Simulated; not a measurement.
The site moment computed for LiVS2, space group P-3m1.

Method: LDA with U = 3.2 eV on V d; plane-wave spin-polarised DFT, collinear, default PAW files, self-consistent single point. Run with cutoff 420 eV, 10×10×3 k-mesh, Fermi-Dirac occupations, smearing width 0.1 eV, search for lower states off, initial order antiferro q=(0,0,1/2) +-, supercell matrix ([1, 0, 0], [0, 1, 0], [0, 0, 2]), start orbitals matrices of the lowest run so far, starting moments 0 0 2 -2 0 0 0 0 μB. The program's warnings: symmetry narrowed by occupation matrices. Functional: LDA with U = 3.2 eV on V d. The state is antiferromagnetic and need not be the lowest. The cell is a database entry; whether it is the phase that this substance takes at low temperature was not checked, so the results belong to this structure alone. The program's own search for lower states was off in the run that this rests on.

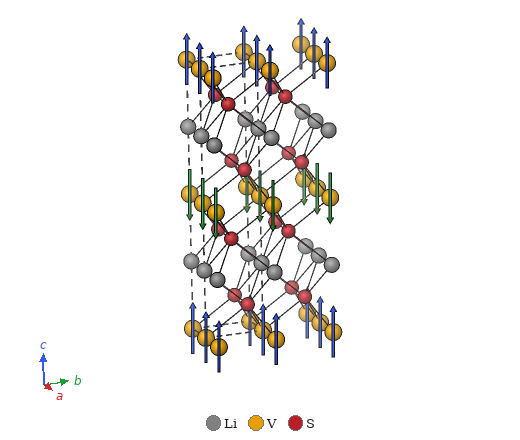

Site moment as arrows, the longest 1.76 μB. Up and down stand for the sign. Arrows give size and sign along the axis of quantisation, drawn up and down the page. The two directions have two colours. Bonds to atoms that aren't drawn are left out. 2×2×1 cells are drawn. Some periodic images of atoms are drawn too.

Q: Read off the main features.

Of the site moment by atom, the largest in size is 1.76 μB, on V3. Opposed moments of equal size cancel, so the cell has no net moment. Symmetry leaves 3 kinds of site among the 8 atoms, and equivalent atoms carry values of equal size.

Run time: 23 s on 2 threads of Arm Neoverse V2, shared host (SCF, LDA+U, spin-polarised, LiVS2, 8 atoms, k-mesh 10×10×3, cutoff 420 eV).

[Hosts, paths, dates, database ids (printed as entryN), source tags and the programs' standing remarks are cut or masked in the printed files.]

[Where a cell is said to come from a database of computed structures, the database is the Materials Project.]
